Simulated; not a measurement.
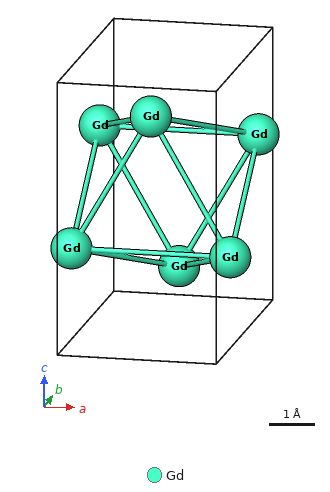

Figure 1. The structure as given in the input (ball-and-stick view of the cell of the calculation, seen slightly off an axis). An atom can appear more than once, as a periodic image.

## Single-point calculation, with input and output: Gd

The run: single-point calculation of Gd (P6₃/mmc, 4 atoms in the cell). Method and program: DFT PBE+U, scalar-relativistic, plane waves, PAW, Ueff = 6 eV on Gd f, spin-polarised.

The structure derives from an entry of the Crystallography Open Database. Figures and captions count atoms from 1; the log counts them from 0 in places.

### Input file
```yaml
crystal:
  lattice:
    - [-3.6533759029, 0.0, 0.0]
    - [0.0, 0.0, -5.8476016365]
    - [1.0e-10, -6.327832683, 0.0]
  atoms:
    - { symbol: Gd, position: [0.0, -0.25, -0.3333333333], spin: 7.0 }
    - { symbol: Gd, position: [-0.5, -0.75, -0.1666666667], spin: -7.0 }
    - { symbol: Gd, position: [0.5, -0.25, 0.1666666667], spin: -7.0 }
    - { symbol: Gd, position: [0.0, -0.75, 0.3333333333], spin: 7.0 }
basis:
  ecutwfc: 420
  ecutrho_ratio: 4
kpoints:
  mp_grid: { grid: [10, 6, 6] }
hamiltonian:
  xc: pbe
  hubbard: { sites: [{ species: Gd, l: f, u_eff: 6.0 }] }
scf:
  occupations: { method: gaussian, width: 0.05 }
  lower_state_search: "off"
output:
  forces: true
  stress: true
  eigenvalues: true
  populations: true
  hubbard: { sites: [{ species: Gd, l: f }] }
magnetization:
  spin_polarized: true
checkpoint:
  read: start.run
  write: ck
  compress: false
  write_wavefunctions: false
  write_every: 100000
```

Run as:
```bash
dft run input.yaml --threads 4 --pin off --max-ram 10240MiB --backend cpu --events-out ev --progress --plain --runs-dir out
```

### What the program printed
```
Gd: projections on atomic orbitals take those of the free atom [Kr 4d10] 4f7 5s2 5p6 5d1 6s2, of charge +0.00 (hamiltonian.pseudopotentials.projection_atoms); the dataset's partial waves leave at most 2.5e-4 of an orbital's norm unspanned inside its sphere
Engine: dft, x86_64-unknown-linux-gnu
Pseudopotentials: kind: paw
Pseudopotential: Gd, paw, valence charge 18, recommended cutoff 420 eV (normal), Gd.paw
Functional definition: PBE
  parameter kappa = 0.804
  parameter beta = 0.06672455060314922
  exchange = pbe_x(kappa = kappa, mu = beta*pi^2/3)
  correlation = pbe_c(beta = beta)
Crystal: 4 atoms, lattice volume = 135.185 Å³
Basis set: ecut = 420 eV, 2635 PW (Γ), exchange–correlation on 50×80×90 points (8 copies of the dense FFT grid, shifted against one another)
Bands: 60, of which v1, the nominal top of the filled ones, is band 36 counted from 1 (35 counted from 0)
Symmetry: 8 space group operations
Space group: Pmma (ITA 51), of the structure as read, at distance tolerance 5.1e-5 Å
Magnetic group: BNS 51.301 (UNI 399), of the structure as read, at distance tolerance 5.1e-5 Å
k-points: 96 of 360
Non-local potential: Gd, projectors of the file, l = 0: 3, l = 1: 2, l = 2: 2, l = 3: 3
PAW form: soft (Blöchl's): semilocal exchange-correlation on the pseudo side does not see the compensation charge
PAW one-centre angular grid: Gd, 590 points (default); XC on 64 Gauss nodes
Initial density: read from a saved state, or passed on in memory by an earlier SCF of this step, an earlier step, the calling program or the single point that the run made first
Starting moments: Σ|m| = 28 μB on 4 of 4 sites; this step starts from the density that it was given
Initial wavefunctions: pseudopotential atomic-orbital guess
Functional: x = pbe(κ = 0.804, μ = 0.2195149727645171), c = pbe(β = 0.06672455060314922)
the translation (0.5, 0, 0.5) carries every atom to within crystal.symmetry.tolerance of an atom of its element with the starting moment reversed, but both spin channels are solved: the run starts from a saved state that isn't shown to keep it, or this solve from the single point that its walk made first
iter 1 solved again at ethr=5.33e-6 eV; its pass at ethr=3.10e-3 eV (dr2=3.84e-3 eV) is discarded
SCF iter   1: F=—  HF=-37328.311605 eV  |F-HF|=—  |Δ(HF+E_count)|=         —  Δρ=1.06e-3 (↑1.06e-3 ↓1.06e-3)  dr2=3.60e-3  dr2_m=7.59e-4  M=-0.000 μB ∫|m|=29.920 μB  β_m=0.30  ethr=5.33e-6  ⟨swp⟩=3.1  Hψ=66943  notcnv=0
preconditioner: auto → Kerker (q_TF=auto, 2.456 Å⁻¹)  [metal: Δε(μ)=0.003 eV  Ē_g=14.475 eV  σ=0.050 eV  W_gap=0.03  n_scr=38 (ndim 8)  ℏωp=25.5 eV  f_vac=0.000  D(μ)=7.81/eV (n_scr^D=74)]
spin=Collinear: Kerker preconditioning applied to the charge; magnetization (m = ρ↑ − ρ↓) channel mixes plain (no charge-response kernel on spin).
SCF iter   2: F=—  HF=-37328.312909 eV  |F-HF|=—  |Δ(HF+E_count)|=   1.30e-3  Δρ=8.56e-4 (↑8.56e-4 ↓8.55e-4)  dr2=2.49e-3  dr2_m=4.95e-4  M=-0.000 μB ∫|m|=29.909 μB  β_m=0.50  ethr=5.00e-6  ⟨swp⟩=1.3  Hψ=11590  notcnv=0
SCF iter   3: F=—  HF=-37328.315554 eV  |F-HF|=—  |Δ(HF+E_count)|=   2.64e-3  Δρ=2.48e-4 (↑2.48e-4 ↓2.48e-4)  dr2=2.75e-4  dr2_m=3.96e-5  M=-0.000 μB ∫|m|=29.872 μB  β_m=0.82  ethr=3.46e-6  ⟨swp⟩=2.0  Hψ=17536  notcnv=0
SCF iter   4: F=—  HF=-37328.315898 eV  |F-HF|=—  |Δ(HF+E_count)|=   3.44e-4  Δρ=6.04e-5 (↑6.04e-5 ↓5.98e-5)  dr2=1.16e-5  dr2_m=2.56e-6  M=0.000 μB ∫|m|=29.854 μB  β_m=0.80  ethr=3.81e-7  ⟨swp⟩=2.8  Hψ=18272  notcnv=0
SCF iter   5: F=—  HF=-37328.315913 eV  |F-HF|=—  |Δ(HF+E_count)|=   1.47e-5  Δρ=3.07e-5 (↑3.07e-5 ↓2.95e-5)  dr2=2.18e-6  dr2_m=7.11e-7  M=-0.000 μB ∫|m|=29.851 μB  β_m=0.70  ethr=1.61e-8  ⟨swp⟩=2.3  Hψ=18585  notcnv=0
SCF iter   6: F=—  HF=-37328.315915 eV  |F-HF|=—  |Δ(HF+E_count)|=   2.05e-6  Δρ=1.58e-5 (↑1.58e-5 ↓1.58e-5)  dr2=3.88e-7  dr2_m=2.04e-7  M=0.000 μB ∫|m|=29.850 μB  β_m=0.85  ethr=3.03e-9  ⟨swp⟩=2.1  Hψ=18523  notcnv=0
SCF iter   7: F=-37328.315917 eV  HF=-37328.315917 eV  |F-HF|=9.73e-8  |Δ(HF+E_count)|=   1.58e-6  Δρ=4.63e-6 (↑4.62e-6 ↓4.63e-6)  dr2=1.07e-8  dr2_m=2.28e-8  M=-0.000 μB ∫|m|=29.850 μB  ethr=1.39e-10  ⟨swp⟩=8.4  Hψ=56988  notcnv=0
SCF 1 converged in 7 iterations: F = -37328.315917 eV  dr2 = 1.07e-8
  greatest PAW one-centre occupation: 0.999 electrons in one spin orbital (limit 2), on the Gd atom at site 2 (counted from 0), in its partial waves of l = 0
```

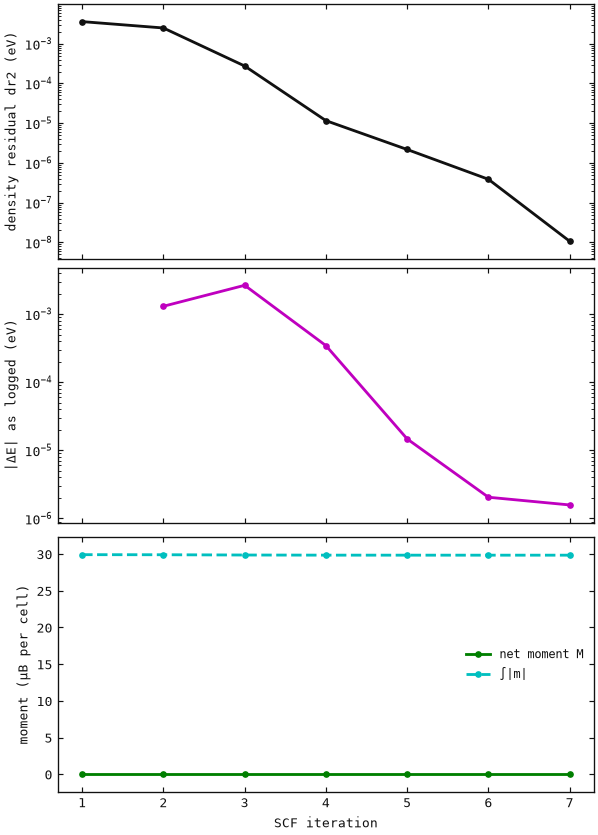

Figure 2. Convergence of the self-consistent field: density residual dr2, size of the energy change and magnetic moment against the SCF iteration. The residual falls at every step. The net moment stays at 0.0 μB per cell.

```
WARN: this result may not be the lowest state: it starts from a saved state, and a run that led to that state saw a lower one. See that run's warnings
SCF converged after 7 iterations
Magnetization: -0.0000 μB (36.0000 up, 36.0000 down)
Absolute magnetization: 29.8498 μB (∫|ρ↑−ρ↓|, with the PAW one-centre terms)
Spin contamination: 14.5273 ħ² per cell (⟨S²⟩ above its minimum at these occupations)
Per-site moments (μB) at R_I (Å): [(7.327489902972266, 1.4871562136839898), (-7.327490843982449, 1.4871562136839898), (-7.327490843982449, 1.4871562136839898), (7.3274899029722675, 1.4871562136839898)]
Free energy (F): -37328.315917 eV
Harris-Foulkes:  -37328.315917 eV  (|F-HF|=9.73e-8)
Internal energy: -37328.305634 eV  (E = F + TS)
E sigma→0 (E₀):  -37328.310775 eV
Entropy (-TS):   -0.010283 eV (-2.571 meV/atom)
Fermi energy:    11.967132 eV
--- Per-component energies (eV) ---
  E_band       = -253.214655
  E_kinetic    = 1615.310577
  E_local      = -8545.108537  (includes V_loc(G=0)·N_el)
  E_nonlocal   = 1141.767091
  E_hartree    = 3518.289133
  E_xc         = -934.204012
  E_vxc        = -1012.951224  (∫ρ·V_xc dr)
  E_hubbard    = 0.150745  (on-site DFT+U / exact-exchange correction)
  E_vhub       = -83.765583  (the Hubbard potential's part of the band-sum identity)
  E_paw        = -25789.637489  (= ΣΔE_a)
  E_vpaw       = -405.046370  (= ΣTr[D̂ρ^β])
  E_aug_tail   = 0.000001  (compensation charges beyond the density's cutoff)
  E_ewald      = -8334.873142
  E_smearing   = -0.010283  (= −TS)
  E_closure    = -0.000000  (closes the sum)
  Σ components = -37328.315917   (vs F -37328.315917, Δ=0.00e0)
--- Forces (eV/Å), atoms counted from 1 ---
  atom   1  Gd    -0.00000000     0.00465268    -0.00000000
  atom   2  Gd     0.00000000    -0.00465674     0.00000000
  atom   3  Gd    -0.00000000     0.00465674    -0.00000000
  atom   4  Gd     0.00000000    -0.00465268     0.00000000
  max |Σ_I F_I| component: 0.00e0 eV/Å
--- Stress (GPa, compression-positive) ---
       -0.786129      -0.000000      -0.000000
       -0.000000       0.037881      -0.000000
       -0.000000      -0.000000      -0.779482
  P = ⅓ Tr σ = -0.5092 GPa (-5.092 kbar)
--- Band table (eV; the first three rows and the last of 192) ---
  k-point 0 ↑: bands = ["-33.5130", "-33.4922", "-30.3295", "-30.3043", "-11.0105", "-10.9454", "-10.8410", "-10.7710", "-10.7166", "-10.6779", "-8.6095", "-8.5578", "-8.4367", "-8.3497", "-8.2843", "-8.2506", "3.7330", "3.7350", "3.7463", "3.7498", "3.7517", "3.7638", "3.7652", "3.7730", "3.7815", "3.7845", "3.7864", "3.7894", "3.7899", "3.8102", "7.3383", "9.8950", "10.3514", "10.6106", "10.9809", "12.2549", "13.3156", "13.3790", "13.4259", "13.5508", "13.6434", "13.8832", "14.2357", "14.3211", "14.3764", "14.7160", "14.8126", "15.0091", "15.0307", "15.0318", "15.0445", "15.0908", "15.0987", "15.1026", "15.1068", "15.1143", "15.1202", "15.1337", "15.2199", "15.2745"]
  k-point 1 ↑: bands = ["-33.5129", "-33.4922", "-30.3296", "-30.3043", "-11.0081", "-10.9389", "-10.8370", "-10.7735", "-10.7157", "-10.6784", "-8.6104", "-8.5649", "-8.4469", "-8.3489", "-8.2859", "-8.2501", "3.7329", "3.7353", "3.7456", "3.7495", "3.7512", "3.7632", "3.7655", "3.7724", "3.7817", "3.7847", "3.7874", "3.7891", "3.7897", "3.8102", "7.5007", "9.9272", "10.2084", "10.7428", "11.0879", "12.2067", "13.0595", "13.2843", "13.4840", "13.4846", "13.7750", "13.8944", "14.2024", "14.2993", "14.3391", "14.6148", "14.6497", "15.0118", "15.0400", "15.0501", "15.0572", "15.0874", "15.0963", "15.0965", "15.1184", "15.1232", "15.1432", "15.1560", "15.2279", "15.2359"]
  k-point 2 ↑: bands = ["-33.5127", "-33.4923", "-30.3298", "-30.3043", "-11.0031", "-10.9257", "-10.8290", "-10.7786", "-10.7137", "-10.6794", "-8.6122", "-8.5793", "-8.4675", "-8.3474", "-8.2887", "-8.2491", "3.7327", "3.7358", "3.7442", "3.7488", "3.7504", "3.7623", "3.7660", "3.7712", "3.7820", "3.7849", "3.7885", "3.7891", "3.7895", "3.8102", "7.9585", "9.4071", "10.5326", "10.9382", "11.3862", "12.1575", "12.5696", "12.8142", "13.5453", "13.6414", "13.6450", "13.8563", "14.1204", "14.3206", "14.3696", "14.4989", "14.5548", "15.0201", "15.0562", "15.0581", "15.0851", "15.0863", "15.0938", "15.1106", "15.1301", "15.1317", "15.1930", "15.2086", "15.2387", "15.2442"]
  k-point 95 ↓: bands = ["-33.4854", "-33.4854", "-30.2957", "-30.2957", "-11.0320", "-11.0320", "-10.9518", "-10.9518", "-10.7412", "-10.7412", "-8.6275", "-8.6275", "-8.5621", "-8.5621", "-8.3586", "-8.3586", "3.7339", "3.7339", "3.7515", "3.7515", "3.7578", "3.7578", "3.7721", "3.7721", "3.7767", "3.7767", "3.7880", "3.7880", "3.8046", "3.8046", "10.1659", "10.1659", "10.2145", "10.2145", "11.8851", "11.8851", "11.9905", "11.9905", "13.6959", "13.6959", "13.7689", "13.7689", "14.4904", "14.4904", "14.7994", "14.7994", "15.0208", "15.0208", "15.0992", "15.0992", "15.1580", "15.1580", "15.1960", "15.1960", "15.2029", "15.2029", "15.2349", "15.2349", "15.5500", "15.5500"]
Occupation matrices written to [file]
--- Löwdin populations: 4 sites ---
  site symbol       q [e]    m [muB]
     0     Gd     17.9636     7.5063
     1     Gd     17.9636    -7.5063
     2     Gd     17.9636    -7.5063
     3     Gd     17.9636     7.5063
  spilling = 0.002020 (of n_electrons = 72.000000)
--- Occupation matrices: 4 shells (run DFT+U table (all-electron-ortho-atomic); ε = 2.00e-4) ---
  Gd0 f_4F: site group D3h (-6m2); on the run's cell C2v (mm2)
  Gd0 f_4F up     Tr n = 6.9965  λ = 0.999 0.999 0.999 0.999 1.000 1.000 1.000  [7× z3 0.14 E''(0.29)/A1(0.29)]
  Gd0 f_4F dn     Tr n = 0.0091  λ = 0.000 0.001 0.001 0.001 0.001 0.002 0.003  [3× xz2 0.33 E'(0.66)/B1(0.67) | 2× xyz 0.50 E''(1.00)/A2(0.50) | y(3x2-y2) 0.99 A1'(0.99)/A1(1.00) | z3 1.00 A2''(1.00)/B2(1.00)]
  Gd1 f_4F: site group D3h (-6m2); on the run's cell C2v (mm2)
  Gd1 f_4F up     Tr n = 0.0091  λ = 0.000 0.001 0.001 0.001 0.001 0.002 0.003  [3× xz2 0.33 E'(0.66)/B1(0.67) | 2× xyz 0.50 E''(1.00)/A2(0.50) | y(3x2-y2) 0.99 A1'(0.99)/A1(1.00) | z3 1.00 A2''(1.00)/B2(1.00)]
  Gd1 f_4F dn     Tr n = 6.9965  λ = 0.999 0.999 0.999 0.999 1.000 1.000 1.000  [7× z3 0.14 E''(0.29)/A1(0.29)]
  Gd2 f_4F: site group D3h (-6m2); on the run's cell C2v (mm2)
  Gd2 f_4F up     Tr n = 0.0091  λ = 0.000 0.001 0.001 0.001 0.001 0.002 0.003  [3× xz2 0.33 E'(0.66)/B1(0.67) | 2× xyz 0.50 E''(1.00)/A2(0.50) | y(3x2-y2) 0.99 A1'(0.99)/A1(1.00) | z3 1.00 A2''(1.00)/B2(1.00)]
  Gd2 f_4F dn     Tr n = 6.9965  λ = 0.999 0.999 0.999 0.999 1.000 1.000 1.000  [7× z3 0.14 E''(0.29)/A1(0.29)]
  Gd3 f_4F: site group D3h (-6m2); on the run's cell C2v (mm2)
  Gd3 f_4F up     Tr n = 6.9965  λ = 0.999 0.999 0.999 0.999 1.000 1.000 1.000  [7× z3 0.14 E''(0.29)/A1(0.29)]
  Gd3 f_4F dn     Tr n = 0.0091  λ = 0.000 0.001 0.001 0.001 0.001 0.002 0.003  [3× xz2 0.33 E'(0.66)/B1(0.67) | 2× xyz 0.50 E''(1.00)/A2(0.50) | y(3x2-y2) 0.99 A1'(0.99)/A1(1.00) | z3 1.00 A2''(1.00)/B2(1.00)]
  Tr n, λ and their labels are of the run-group-symmetrised matrices; stabiliser: 16 of 32 elements of G0×{1,Θ} (closed), max defect 2.8e-8 at τ = 4.2e-5
```

### File populations.tsv
```
# site	symbol	l	j	q_up	q_dn
# orbitals = lowdin
# n_electrons = 72.000000
# spilling = 0.002020
# projection_atom_Gd: [Kr 4d10] 4f7 5s2 5p6 5d1 6s2
0	Gd	0_5S	-	0.981141	0.984474
0	Gd	0_6S	-	0.414628	0.372577
0	Gd	1_5P	-	2.982795	2.975014
0	Gd	2_5D	-	1.358722	0.886120
0	Gd	3_4F	-	6.997693	0.010473
1	Gd	0_5S	-	0.984474	0.981141
1	Gd	0_6S	-	0.372578	0.414628
1	Gd	1_5P	-	2.975014	2.982795
1	Gd	2_5D	-	0.886121	1.358723
1	Gd	3_4F	-	0.010473	6.997693
2	Gd	0_5S	-	0.984474	0.981141
2	Gd	0_6S	-	0.372578	0.414628
2	Gd	1_5P	-	2.975014	2.982795
2	Gd	2_5D	-	0.886121	1.358723
2	Gd	3_4F	-	0.010473	6.997693
3	Gd	0_5S	-	0.981141	0.984474
3	Gd	0_6S	-	0.414628	0.372577
3	Gd	1_5P	-	2.982795	2.975014
3	Gd	2_5D	-	1.358722	0.886120
3	Gd	3_4F	-	6.997693	0.010473
```

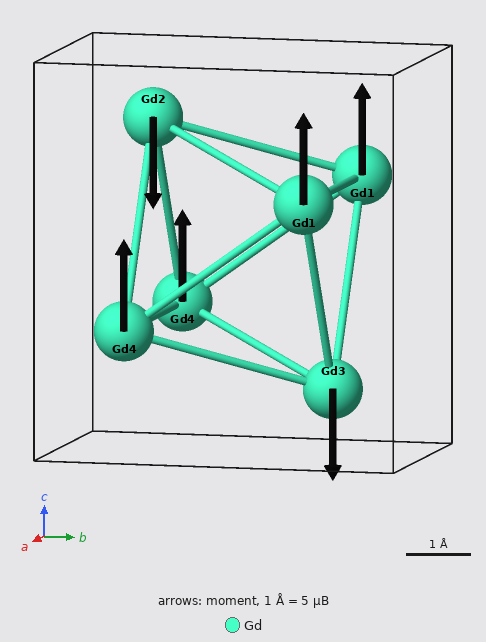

Figure 3. Magnetic moments of the sites as black arrows (ball-and-stick view of the cell of the calculation, seen slightly off an axis; atoms are numbered from 1 in the order of the input); small moments hardly show. The run is collinear, so the axis drawn is arbitrary. Site moments: Gd2, Gd3 (−7.33 μB); Gd1, Gd4 (7.33 μB). They are counted near the atoms and needn't add up to the moment of the cell.

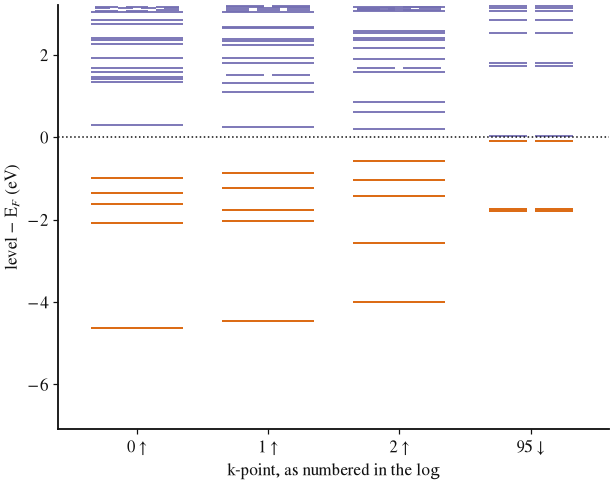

Figure 4. Kohn–Sham levels near the Fermi level (dotted) at the few k-points that the log prints; levels within 0.02 eV of each other stand side by side. The system is metallic on the full mesh.

### Results in brief

```json
{"quantity": "outcome", "value": "converged"}
{"quantity": "space group (tolerance 0.01 Å)", "value": "P6₃/mmc (194)"}
{"quantity": "electrons treated", "value": "72"}
{"quantity": "free energy", "value": "−37328.3159 eV"}
{"quantity": "Fermi energy", "value": "11.967 eV"}
{"quantity": "gap on the k-point mesh", "value": "none (metallic)"}
{"quantity": "net moment of the cell", "value": "0.00 μB"}
{"quantity": "integrated absolute moment", "value": "29.85 μB"}
{"quantity": "pressure", "value": "−0.51 GPa"}
{"quantity": "largest force (length of the vector)", "value": "0.005 eV/Å"}
{"quantity": "hardware", "value": "4 threads of Intel Xeon (Sapphire Rapids), 64 GiB of memory available, shared host"}
{"quantity": "wall time", "value": "23 s (CPU time 80 s)"}
{"quantity": "peak memory", "value": "1.7 GiB"}
```

### Notes

DFT+U on an f shell has many self-consistent states, and spin–orbit coupling is left out here.
